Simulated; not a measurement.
# Formation energy of P_O in Al₂O₃

P on an O site (P_O) in Al₂O₃ (R3̄c), in a supercell of 80 atoms, by PBEsol. Formation energies are given with chemical potentials of the pure elements. For O that is the O-rich limit. Other conditions shift all charge states alike, by an amount that depends on the compounds of P too. The solid line is the lowest formation energy, dotted lines continue each charge state, and the slope is the charge.

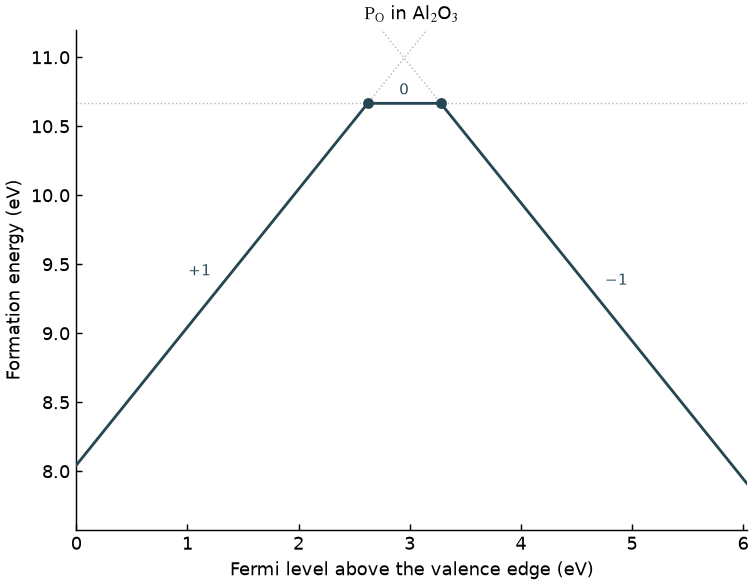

From the valence edge to the conduction edge the lowest charge state goes +1 → 0 → −1. The transition levels are ε(+1/0) = 2.62 eV and ε(0/−1) = 3.28 eV above the valence edge.

Charge states from +1 to −1 were run. The corrections for finite cell size reach 0.32 eV. The gap of 6.04 eV is that of PBEsol, which is as a rule too small; with a hybrid functional levels can move by an eV or more too. P is taken from the pure element. If one of its compounds is more stable under these conditions, the defect costs more, by the same amount in every charge state.

Unless a measurement is named, the values are calculated.

Measured cost of this study's runs, whether or not they are used above, all on 4 threads of Arm Neoverse N1, shared host:

| run | level | formula | atoms | charge | k-mesh | cutoff | runs | wall time |
| --- | --- | --- | --- | --- | --- | --- | --- | --- |
| relaxation of atoms | PBEsol | Al32PO47 | 80 | -1 | 1×1×1 | 420 eV | 1 | 97 s |
| relaxation of atoms | PBEsol, spin-polarised | Al32PO47 | 80 | 0 | 1×1×1 | 420 eV | 1 | 3 min |
| relaxation of atoms | PBEsol | Al32PO47 | 80 | +1 | 1×1×1 | 420 eV | 1 | 3.1 min |
| relaxation of atoms | PBEsol, spin-polarised | Al32PO47 | 80 | +1 | 1×1×1 | 420 eV | 1 | 3.5 min |
| relaxation of atoms and bands | PBEsol | Al2O3 | 10 | 0 | 2×2×2 | 420 eV | 1 | 4.5 s |
| SCF, from a saved state | PBEsol | Al32PO47 | 80 | -1 | 2×2×2 | 420 eV | 1 | 1.8 min |
| SCF, from a saved state | PBEsol, spin-polarised | Al32PO47 | 80 | 0 | 2×2×2 | 420 eV | 3 | 3.8 to 4.1 min each |
| SCF and fields at the nuclei, from a saved state | PBEsol, spin-polarised | Al32PO47 | 80 | 0 | 2×2×2 | 420 eV | 1 | 3.9 min |
| SCF, from a saved state | PBEsol | Al32PO47 | 80 | +1 | 2×2×2 | 420 eV | 1 | 1.9 min |
| SCF and fields at the nuclei, from a saved state | PBEsol, spin-polarised | Al32PO47 | 80 | +1 | 2×2×2 | 420 eV | 1 | 4.1 min |
| SCF and bands | PBEsol | Al2O3 | 10 | 0 | 4×4×4 | 420 eV | 1 | 4.7 s |
| place-levels (post-processing) | PBEsol | Al32PO47 | 80 | 0 | – | – | 1 | 0.7 s |

Each time is that of one step. Some steps read the files of earlier runs, which need not all be listed here.
